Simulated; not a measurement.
# Single-point calculation, with input and output: Ga27As27H (charge +1) (part 1 of 2)

- system: Ga27As27H (defect cell, 55 atoms in the cell, total charge +1)
- method: DFT PBE, scalar-relativistic, plane waves, PAW, spin-polarised

The structure derives from an entry of the Crystallography Open Database.

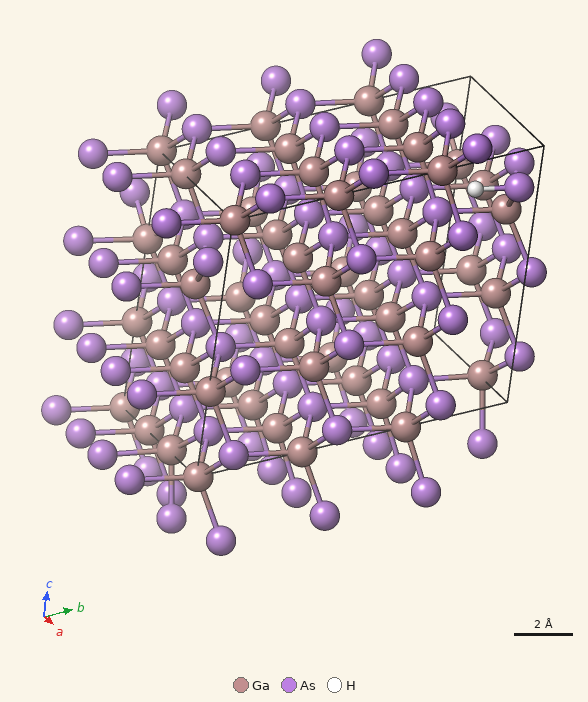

*The input geometry (ball-and-stick view of the cell of the calculation, seen slightly off an axis; bonded neighbours outside the cell are drawn too). An atom can appear more than once, as a periodic image.*

Key numbers

| quantity | value |
| --- | --- |
| outcome | converged |
| electrons treated | 756 |
| free energy | −233283.3168 eV |
| Fermi energy | 8.464 eV |
| gap on the k-point mesh | 0.38 eV |
| net moment of the cell | 0.00 μB |
| integrated absolute moment | 0.00 μB |
| largest force (length of the vector) | 0.445 eV/Å |
| hardware | 8 threads of Arm Neoverse V1, 24 GiB of memory available, shared host |
| wall time | 2.2 min (CPU time 18 min) |
| peak memory | 3.2 GiB |

Notes

The program warns: some starting moments were not kept. The cell is charged and computed with a neutralising background, so its energy and pressure depend on the cell and aren't those of a real crystal. So coarse a mesh can miss the band edges, so the true gap of this method can be much smaller, or zero. The k-point mesh is coarse for a cell of this size, so the results may not be converged.

Input
```yaml
crystal:
  lattice:
    - [0.0, 8.48055, 8.48055]
    - [8.48055, 0.0, 8.48055]
    - [8.48055, 8.48055, 0.0]
  atoms:
    - { symbol: Ga, position: [-0.001721711, 0.0063035651, -0.001134756] }
    - { symbol: Ga, position: [-0.0015626584, 0.0062336559, 0.3313567977] }
    - { symbol: Ga, position: [0.013740417, -0.0018891066, 0.6615869876], spin: 0.2 }
    - { symbol: Ga, position: [-0.0023706667, 0.3408974211, -0.0018555434] }
    - { symbol: Ga, position: [3.00088e-05, 0.3386655503, 0.3317487315] }
    - { symbol: Ga, position: [-0.0001162282, 0.3387181662, 0.6645349744] }
    - { symbol: Ga, position: [-0.0018221712, 0.6735706091, -0.0014371688] }
    - { symbol: Ga, position: [-0.0021073619, 0.6727191971, 0.3322302091] }
    - { symbol: Ga, position: [-0.0018989899, 0.6734737714, 0.664636032] }
    - { symbol: Ga, position: [0.3309478255, 0.0062357018, -0.0011224494] }
    - { symbol: Ga, position: [0.3334560291, 0.0019852341, 0.3341486399] }
    - { symbol: Ga, position: [0.3335147922, 0.0019539237, 0.6653500242] }
    - { symbol: Ga, position: [0.3311130896, 0.3388607401, 0.0004803758] }
    - { symbol: Ga, position: [0.3319050421, 0.3381227209, 0.3324120098] }
    - { symbol: Ga, position: [0.3312179901, 0.3386433903, 0.6645069389] }
    - { symbol: Ga, position: [0.3314473918, 0.6727383581, -0.0016268716] }
    - { symbol: Ga, position: [0.3316702132, 0.6728398967, 0.3320570087] }
    - { symbol: Ga, position: [0.3394656911, 0.6624030781, 0.666602552] }
    - { symbol: Ga, position: [0.660934932, -0.0018357895, 0.0142902621], spin: 0.2 }
    - { symbol: Ga, position: [0.6647516979, 0.002009894, 0.3341244754] }
    - { symbol: Ga, position: [0.6609637525, -0.0018610473, 0.661534197] }
    - { symbol: Ga, position: [0.6640574511, 0.3386334641, 0.000564811] }
    - { symbol: Ga, position: [0.6639809621, 0.338698192, 0.3317422079] }
    - { symbol: Ga, position: [0.6696399789, 0.3250894904, 0.670110265], spin: 0.05 }
    - { symbol: Ga, position: [0.6641097609, 0.6737090573, -0.0014621825] }
    - { symbol: Ga, position: [0.6659842349, 0.6624422136, 0.3400726509] }
    - { symbol: Ga, position: [0.6659681569, 0.6623879686, 0.666403636] }
    - { symbol: As, position: [0.0810244598, 0.0909220287, 0.0814413813] }
    - { symbol: As, position: [0.0839905901, 0.0888897743, 0.4132392219] }
    - { symbol: As, position: [0.0840335262, 0.0889531642, 0.7487736923] }
    - { symbol: As, position: [0.0811161608, 0.4237610777, 0.0817491839] }
    - { symbol: As, position: [0.0822853038, 0.4226839058, 0.4150090705] }
    - { symbol: As, position: [0.0812305413, 0.423681416, 0.7481934494] }
    - { symbol: As, position: [0.0813426125, 0.7567648111, 0.0821298299] }
    - { symbol: As, position: [0.0815684221, 0.7566911711, 0.414684515] }
    - { symbol: As, position: [0.0917194091, 0.7465064084, 0.7482518021] }
    - { symbol: As, position: [0.4125842644, 0.0890260469, 0.0845942641] }
    - { symbol: As, position: [0.415415714, 0.0875543446, 0.4159801793] }
    - { symbol: As, position: [0.4126637005, 0.0888745013, 0.7487929147] }
    - { symbol: As, position: [0.4145031373, 0.4226947343, 0.0827820823] }
    - { symbol: As, position: [0.4144422219, 0.4227535402, 0.4149255313] }
    - { symbol: As, position: [0.421851204, 0.4101899137, 0.7514116736] }
    - { symbol: As, position: [0.4141414422, 0.756673348, 0.0819237522] }
    - { symbol: As, position: [0.4173490063, 0.7507644836, 0.4179369618] }
    - { symbol: As, position: [0.417355603, 0.7507502426, 0.7489244212] }
    - { symbol: As, position: [0.7481609428, 0.0888815164, 0.0846499179] }
    - { symbol: As, position: [0.7483008135, 0.0888914887, 0.4132059481] }
    - { symbol: As, position: [0.7785321427, -0.0018144496, 0.7791224595], spin: 0.2 }
    - { symbol: As, position: [0.747645621, 0.4238545198, 0.0817582738] }
    - { symbol: As, position: [0.7509372176, 0.4101998311, 0.4223392882] }
    - { symbol: As, position: [0.75085973, 0.4101916499, 0.7515088969] }
    - { symbol: As, position: [0.7478331957, 0.7465866322, 0.0922638463] }
    - { symbol: As, position: [0.7484287635, 0.7508359669, 0.4178277647] }
    - { symbol: As, position: [0.7477935533, 0.7465840008, 0.7482406195] }
    - { symbol: H, position: [0.8316428574, 0.8387956491, 0.8323077403], spin: 0.2 }
magnetization:
  spin_polarized: true
total_charge: 1
basis:
  ecutwfc: 420
  fft_grid_basis: typed
kpoints:
  mp_grid: { grid: [1, 1, 1] }
hamiltonian:
  xc: pbe
  pseudopotentials: { kind: paw }
scf:
  occupations: { method: gaussian, width: 0.05 }
output:
  forces: true
  stress: false
  eigenvalues: true
  bader: true
  write_density: true
  volumetric_format: npy
  populations: true
```

Command:
```bash
dft run input.yaml --threads 8 --pin off --max-ram 16384MiB --backend cpu --events-out ev --progress --plain --runs-dir out
```

What the program printed
```
Engine: dft, aarch64-unknown-linux-gnu
Pseudopotentials: kind: paw
Pseudopotential: Ga, paw, valence charge 13, recommended cutoff 420 eV (normal), Ga.paw
Pseudopotential: As, paw, valence charge 15, recommended cutoff 420 eV (normal), As.paw
Pseudopotential: H, paw, valence charge 1, recommended cutoff 420 eV (normal), H.paw
Functional definition: PBE
  parameter kappa = 0.804
  parameter beta = 0.06672455060314922
  exchange = pbe_x(kappa = kappa, mu = beta*pi^2/3)
  correlation = pbe_c(beta = beta)
Crystal: 55 atoms, lattice volume = 1219.838 Å³
Basis set: ecut = 420 eV, 23829 PW (Γ), exchange–correlation on 162×162×162 points (8 copies of the dense FFT grid, shifted against one another)
Bands: 455, of which v1, the nominal top of the filled ones, is band 378 counted from 1 (377 counted from 0)
Symmetry: 1 space group operations
Space group: P1 (ITA 1), of the structure as read, at distance tolerance 1.1e-4 Å
Magnetic group: BNS 1.1 (UNI 1), of the structure as read, at distance tolerance 1.1e-4 Å
k-points: 1
Non-local potential: Ga, projectors of the file, l = 0: 2, l = 1: 2, l = 2: 3, l = 3: 1
Non-local potential: As, projectors of the file, l = 0: 2, l = 1: 2, l = 2: 3, l = 3: 1
Non-local potential: H, projectors of the file, l = 0: 2, l = 1: 1
PAW form: soft (Blöchl's): semilocal exchange-correlation on the pseudo side does not see the compensation charge
PAW one-centre angular grid: Ga, 590 points (default); XC on 64 Gauss nodes
PAW one-centre angular grid: As, 590 points (default); XC on 64 Gauss nodes
PAW one-centre angular grid: H, 110 points (default); XC on 64 Gauss nodes
Initial density: superposition of atomic densities (chi_scale 0.1, normalization cell)
Starting moments: Σ|m| = 0.85 μB on 5 of 55 sites
Initial wavefunctions: pseudopotential atomic-orbital guess
Functional: x = pbe(κ = 0.804, μ = 0.2195149727645171), c = pbe(β = 0.06672455060314922)
SCF iter   1: F=—  HF=-233289.299831 eV  |F-HF|=—  |Δ(HF+E_count)|=         —  Δρ=2.23e-2 (↑2.16e-2 ↓2.23e-2)  dr2=2.63e1  dr2_m=2.30e-1  M=0.000 μB ∫|m|=0.115 μB  β_m=0.30  ethr=3.10e-3  ⟨swp⟩=5.0  Hψ=3314  notcnv=0  defer=46
preconditioner: auto → Resta (q_TF=auto, 2.519 Å⁻¹)  ε∞=3.7  [insulator: Δε(μ)=0.641 eV  Ē_g=14.248 eV  σ=0.050 eV  W_gap=1.00  n_scr=330 (ndim 8)  ℏωp=23.4 eV  f_vac=0.002  D(μ)=0.00/eV (n_scr^D=0)  ε∞_Penn≈3.7]
spin=Collinear: Resta preconditioning applied to the charge; magnetization (m = ρ↑ − ρ↓) channel mixes plain (no charge-response kernel on spin).
SCF iter   2: F=—  HF=-233285.665789 eV  |F-HF|=—  |Δ(HF+E_count)|=    3.63e0  Δρ=1.65e-2 (↑1.59e-2 ↓1.65e-2)  dr2=1.28e1  dr2_m=1.15e-1  M=0.000 μB ∫|m|=0.094 μB  β_m=0.30  ethr=3.10e-3  ⟨swp⟩=2.0  Hψ=1066  notcnv=0  defer=136
SCF iter   3: F=—  HF=-233283.242708 eV  |F-HF|=—  |Δ(HF+E_count)|=    2.42e0  Δρ=5.11e-3 (↑4.82e-3 ↓5.11e-3)  dr2=1.30e0  dr2_m=5.77e-2  M=0.000 μB ∫|m|=0.080 μB  β_m=0.30  ethr=1.70e-3  ⟨swp⟩=4.0  Hψ=1026  notcnv=0  defer=136
SCF iter   4: F=—  HF=-233283.225893 eV  |F-HF|=—  |Δ(HF+E_count)|=   1.68e-2  Δρ=2.52e-3 (↑2.52e-3 ↓2.23e-3)  dr2=2.19e-1  dr2_m=2.90e-2  M=0.000 μB ∫|m|=0.062 μB  β_m=0.30  ethr=1.72e-4  ⟨swp⟩=2.5  Hψ=1663  notcnv=0  defer=136
SCF iter   5: F=—  HF=-233283.243246 eV  |F-HF|=—  |Δ(HF+E_count)|=   1.74e-2  Δρ=1.80e-3 (↑1.80e-3 ↓1.62e-3)  dr2=9.20e-2  dr2_m=1.47e-2  M=0.000 μB ∫|m|=0.050 μB  β_m=0.30  ethr=2.90e-5  ⟨swp⟩=2.0  Hψ=1238  notcnv=0  defer=136
SCF iter   6: F=—  HF=-233283.298506 eV  |F-HF|=—  |Δ(HF+E_count)|=   5.53e-2  Δρ=9.64e-4 (↑9.30e-4 ↓9.64e-4)  dr2=9.83e-3  dr2_m=7.40e-3  M=0.000 μB ∫|m|=0.041 μB  β_m=0.30  ethr=1.22e-5  ⟨swp⟩=2.0  Hψ=1278  notcnv=0  defer=136
SCF iter   7: F=—  HF=-233283.312532 eV  |F-HF|=—  |Δ(HF+E_count)|=   1.40e-2  Δρ=6.31e-4 (↑6.31e-4 ↓5.99e-4)  dr2=1.82e-3  dr2_m=3.75e-3  M=0.000 μB ∫|m|=0.033 μB  β_m=0.30  ethr=1.30e-6  ⟨swp⟩=2.0  Hψ=1530  notcnv=0  defer=136
Mixer restart at iter 7: flushing history
spin-set hold released at iteration 7 (site moments contracting): the magnetisation degrees of freedom join the quasi-Newton model from the next iteration; the mixer history was flushed
SCF iter   8: F=—  HF=-233283.313656 eV  |F-HF|=—  |Δ(HF+E_count)|=   1.12e-3  Δρ=4.48e-4 (↑4.48e-4 ↓4.32e-4)  dr2=8.52e-4  dr2_m=1.91e-3  M=0.000 μB ∫|m|=0.027 μB  β_m=0.63  ethr=2.41e-7  ⟨swp⟩=2.0  Hψ=1521  notcnv=0  defer=136
SCF iter   9: F=—  HF=-233283.316047 eV  |F-HF|=—  |Δ(HF+E_count)|=   2.39e-3  Δρ=6.68e-5 (↑6.68e-5 ↓6.34e-5)  dr2=9.89e-5  dr2_m=2.40e-5  M=0.000 μB ∫|m|=0.010 μB  β_m=0.61  ethr=1.13e-7  ⟨swp⟩=2.5  Hψ=1396  notcnv=0  defer=136
SCF iter  10: F=—  HF=-233283.316686 eV  |F-HF|=—  |Δ(HF+E_count)|=   6.39e-4  Δρ=2.78e-5 (↑2.78e-5 ↓2.75e-5)  dr2=2.52e-5  dr2_m=4.14e-6  M=0.000 μB ∫|m|=0.006 μB  β_m=0.81  ethr=1.31e-8  ⟨swp⟩=2.0  Hψ=1656  notcnv=0  defer=136
SCF iter  11: F=—  HF=-233283.316777 eV  |F-HF|=—  |Δ(HF+E_count)|=   9.15e-5  Δρ=1.15e-5 (↑1.15e-5 ↓1.12e-5)  dr2=1.10e-5  dr2_m=2.60e-7  M=0.000 μB ∫|m|=0.002 μB  β_m=0.70  ethr=3.34e-9  ⟨swp⟩=2.0  Hψ=1530  notcnv=0  defer=136
SCF iter  12: F=—  HF=-233283.316784 eV  |F-HF|=—  |Δ(HF+E_count)|=   6.24e-6  Δρ=3.00e-6 (↑3.00e-6 ↓2.81e-6)  dr2=5.03e-7  dr2_m=2.76e-8  M=0.000 μB ∫|m|=0.001 μB  β_m=0.79  ethr=1.46e-9  ⟨swp⟩=2.0  Hψ=1530  notcnv=0  defer=136
SCF iter  13: F=—  HF=-233283.316784 eV  |F-HF|=—  |Δ(HF+E_count)|=   5.73e-7  Δρ=1.28e-6 (↑1.28e-6 ↓1.18e-6)  dr2=7.69e-8  dr2_m=8.99e-9  M=0.000 μB ∫|m|=0.000 μB  β_m=0.75  ethr=1.32e-11  ⟨swp⟩=11.5  Hψ=4572  notcnv=0
SCF iter  14: F=—  HF=-233283.316784 eV  |F-HF|=—  |Δ(HF+E_count)|=   1.81e-8  Δρ=6.25e-7 (↑5.58e-7 ↓6.25e-7)  dr2=6.91e-9  dr2_m=2.93e-9  M=0.000 μB ∫|m|=0.000 μB  β_m=0.79  ethr=1.02e-11  ⟨swp⟩=4.0  Hψ=2470  notcnv=0
SCF iter  15: F=-233283.316784 eV  HF=-233283.316784 eV  |F-HF|=1.16e-9  |Δ(HF+E_count)|=   8.85e-9  Δρ=2.22e-7 (↑2.22e-7 ↓1.98e-7)  dr2=7.38e-10  dr2_m=3.95e-10  M=0.000 μB ∫|m|=0.000 μB  ethr=1.00e-12  ⟨swp⟩=3.0  Hψ=2426  notcnv=0
SCF 1 converged in 15 iterations: F = -233283.316784 eV  dr2 = 7.38e-10
  greatest PAW one-centre occupation: 0.999 electrons in one spin orbital (limit 2), on the As atom at site 47 (counted from 0), in its partial waves of l = 2
```

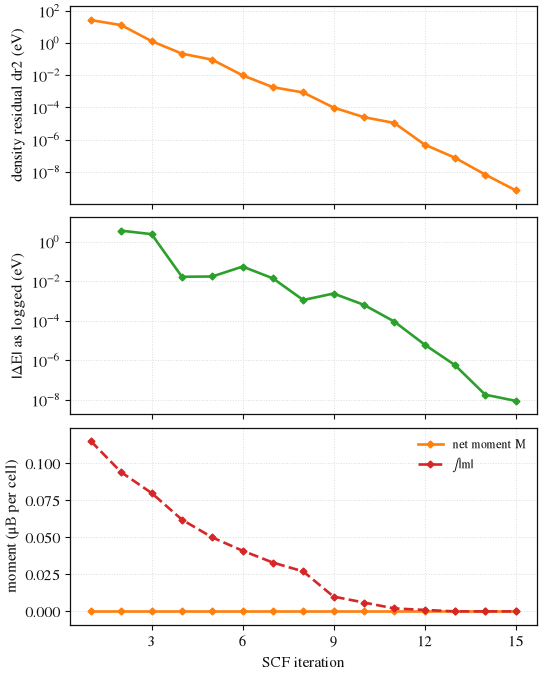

*Convergence of the self-consistent field: density residual dr2, size of the energy change and magnetic moment against the SCF iteration.*

The residual falls at every step. The net moment stays at 0.0 μB per cell, and ∫|m| falls to zero.

```
WARN: the starting moments were not kept: the SCF closed with an absolute magnetisation of 7.1e-5 μB, where they sum to 0.85 μB in size (5 sites). That is at most 0.1 of that sum. Measured as dr2_m measures the in/out step, that magnetisation stands 1.3e-10 eV from none, at or under the dr2_threshold of 1.0e-7 eV: it is no larger than a step whose dr2_m would equal this threshold. The system may hold no moment; this SCF shows only that its start led to no more than that. To try another start: raise the starting moments (crystal.atoms[].spin, magnetization.per_species, magnetization.initial_magnetization, or on a non-collinear deck that types none of these the spinor_matrix: blocks that start its atoms; where the total moment is fixed, keep their sum and leave initial_magnetization as it is; typed ones take the place of any that the run laid by itself, positive ones on a crystal's lanthanoids without a Hubbard term where scf.initial_density.shell_occupations: [] is typed) or, if the notice of its spin-set hold's release reads "site moments contracting" or "site moments show no strong build", lengthen the hold (scf.mixing.spin_hold: { on: { confirm: 4 } }). Each may lead to a state that holds a moment. A second SCF, from the converged charge density, with the starting moments and any scf.initial_density.shell_occupations laid on it anew, would have followed, and was not run: the deck does not ask for one (magnetization.retry_lost_moments is false, the default). To let it run, set magnetization.retry_lost_moments: true and run the deck again, where that key's refused combinations let it; where memory then withholds it, that run's warning says so.
SCF converged after 15 iterations
Magnetization: 0.0000 μB (378.0000 up, 378.0000 down)
Absolute magnetization: 0.0001 μB (∫|ρ↑−ρ↓|, with the PAW one-centre terms)
Spin contamination: 0.0000 ħ² per cell (⟨S²⟩ above its minimum at these occupations)
Per-site moments (μB) at R_I (Å): [(5.031751448685529e-8, 1.0079880848985676), (5.085574234050076e-8, 1.0080032283235367), (-6.22216453345248e-7, 1.0045383608616907), (9.568092062922619e-8, 1.0096557986110395), (2.57876284088626e-8, 1.0074313132602017), (2.8130330493424634e-8, 1.007161463788839), (-9.398394632448036e-9, 1.0090834872834185), (5.662885650113606e-8, 1.007916696046849), (-1.0171274500263783e-8, 1.009013137720862), (5.065095575697882e-8, 1.0080835160631418), (3.237853575855974e-8, 1.007321945854344), (3.332485589217319e-8, 1.0073615752434735), (2.6728672474864526e-8, 1.0073783192304797), (5.962883098175688e-8, 1.008331841499731), (2.481875271610473e-8, 1.0073969702914405), (5.8508915433596054e-8, 1.0078650607913417), (6.546897980395868e-8, 1.0080139172377838), (3.5407751233944796e-7, 1.0007690218796792), (-6.213097989840502e-7, 1.004441112592183), (3.391796859174897e-8, 1.0072228218271926), (-1.3110052707903364e-7, 1.0044410459121123), (2.744342633774614e-8, 1.0072811403865558), (2.446442380476613e-8, 1.0072833501813026), (4.361654409134072e-6, 1.000702207374044), (-1.0334689179282075e-8, 1.009264150398371), (3.5568045831866945e-7, 1.001021779901589), (3.640547201550093e-7, 1.0012231599011883), (-4.3080979329265493e-7, 1.009526850462777), (-2.613329287692993e-7, 1.0046494791788059), (-2.696684879530508e-7, 1.0045383608616907), (-5.775237373696493e-7, 1.0090834872834185), (-4.2908938667110233e-7, 1.0079434772171845), (-5.774957883943539e-7, 1.009013137720862), (-4.788322548317999e-7, 1.0079880848985676), (-4.715971965847558e-7, 1.0080032283235367), (1.7076127830051395e-7, 1.0007690218796792), (-2.6489771204648327e-7, 1.0046538178556677), (-4.433926758140303e-7, 1.0072228218271926), (-4.788512031977141e-7, 1.0044410459121123), (-4.3056596917904547e-7, 1.0079429666859294), (-4.272942929755412e-7, 1.0079972505035903), (-4.872994176535729e-7, 1.0009766043262938), (-4.763514323858372e-7, 1.0080835160631418), (-6.666199685917629e-7, 1.0046730400342516), (-6.500273237992579e-7, 1.0043658497835752), (-2.721285149620011e-7, 1.004441112592183), (-4.794877068594265e-7, 1.0045709714192839), (7.130442608095693e-7, 0.6438403225007336), (-5.793574876711928e-7, 1.009264150398371), (-4.851454346818671e-7, 1.0009054359828236), (-4.646424123864653e-7, 1.000702207374044), (1.6915143060031914e-7, 1.001021779901589), (-6.497860718948123e-7, 1.004453991914755), (-1.9555772862209333e-8, 1.0012231599011883), (-3.5531998461574497e-6, 0.6438403225007336)]
Free energy (F): -233283.316784 eV
Harris-Foulkes:  -233283.316784 eV  (|F-HF|=1.16e-9)
Internal energy: -233283.316784 eV  (E = F + TS)
E sigma→0 (E₀):  -233283.316784 eV
Entropy (-TS):   -0.000000 eV (-0.000 meV/atom)
Fermi energy:    8.464350 eV
```
